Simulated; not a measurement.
# A hop: V_Br in CsGeBr₃

A Br vacancy in CsGeBr₃ (R3m), in a supercell of 40 atoms with charge +1. A path for a Br atom between two relaxed sites was found by the nudged elastic band method with three images, the highest of which climbs to the saddle (PBEsol). Points are images; the line only guides the eye.

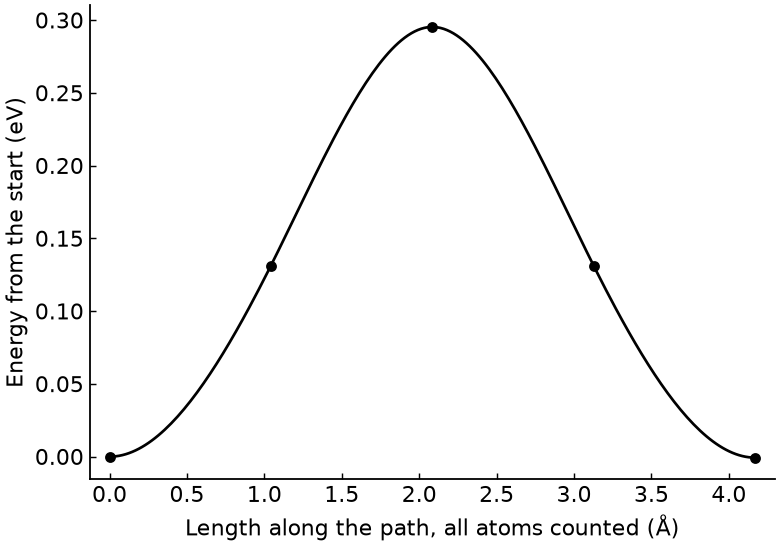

The barrier is 0.30 eV, the same both ways to within 0.01 eV. At the highest image the moving Br atom is 2.48 Å from its nearest neighbour, a Ge atom, against 2.56 Å at the start. With an assumed attempt frequency of 10¹³ per second, that means about 3.3 × 10¹⁰ hops per second at 600 K. Charged cells stand in a uniform background. Whether CsGeBr₃ takes this structure at room conditions isn't tested here.

Values given without a source come from calculations.

Measured cost: 4.2 min on 4 threads of Intel Xeon Platinum 8488C (Sapphire Rapids), shared host (nudged elastic band, PBEsol, Cs8Ge8Br23, 39 atoms, charge +1, k-mesh 1×1×1, cutoff 420 eV).
